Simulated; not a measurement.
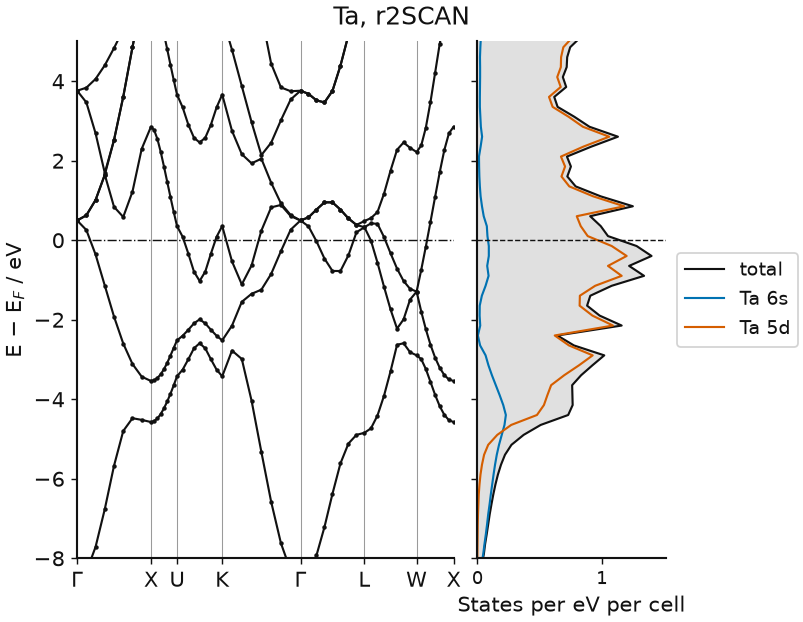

Band structure and density of states. Energies are counted from the Fermi level. The path runs straight from each named point to the next. The partial curves are projected on Löwdin-orthogonalised atomic shells.

The input:

```
crystal:
  lattice:
    - [0.0, 2.10792536, 2.10792536]
    - [2.10792536, 0.0, 2.10792536]
    - [2.10792536, 2.10792536, 0.0]
  atoms:
    - { symbol: Ta, position: [0.0, 0.0, 0.0] }
  symmetry: { tolerance: 0.0003 }
kpoints:
  mp_grid: { grid: [14, 14, 14], shift: [0, 0, 0] }
  band_path:
    path:
      - [0.0, 0.0, 0.0]
      - [0.5, 0.0, 0.5]
      - [0.625, 0.25, 0.625]
      - [0.375, 0.375, 0.75]
      - [0.0, 0.0, 0.0]
      - [0.5, 0.5, 0.5]
      - [0.5, 0.25, 0.75]
      - [0.5, 0.0, 0.5]
    npoints: 8
magnetization:
  spin_polarized: false
scf:
  occupations: { method: fermi_dirac }
  lower_state_search: "off"
  max_iter: 200
hamiltonian:
  pseudopotentials: { kind: paw }
  xc: r2scan
basis:
  ecutwfc: 500
  fft_grid_basis: typed
output:
  forces: true
  stress: true
  eigenvalues: true
  bader: true
  populations: true
  elf: true
  write_potential: true
  volumetric_format: npy
  dos:
    e_range: [-12, 8]
    de: 0.05
    projected: { site_lists: { Ta: [Ta] } }
checkpoint:
  read: saved_state
```

Q: Does this material conduct, going by its bands?

A: A metal: 2 bands cross the Fermi level along this path.

Q: On which lines of the path do bands cross the Fermi level?

A: Bands cross the Fermi level on Γ–X, U–K, K–Γ, Γ–L, L–W and W–X, and not on X–U.

Q: Which states dominate at the Fermi level?

A: By projected weight, the states within 0.3 eV of the Fermi level are Ta 5d almost alone.

Q: Which levels at W lie nearest to the Fermi level?

A: At W the nearest levels lie 1.30 eV below and 2.21 eV above the Fermi level.

Q: What is the density of states at the Fermi level?

A: The density of states at the Fermi level is about 1.2 per eV and cell (mean within 0.25 eV).

Spin-orbit coupling is left out, which matters for Ta.

The run behind this took 15 s (wall time) on one thread (processor not recorded). The program was a development build.
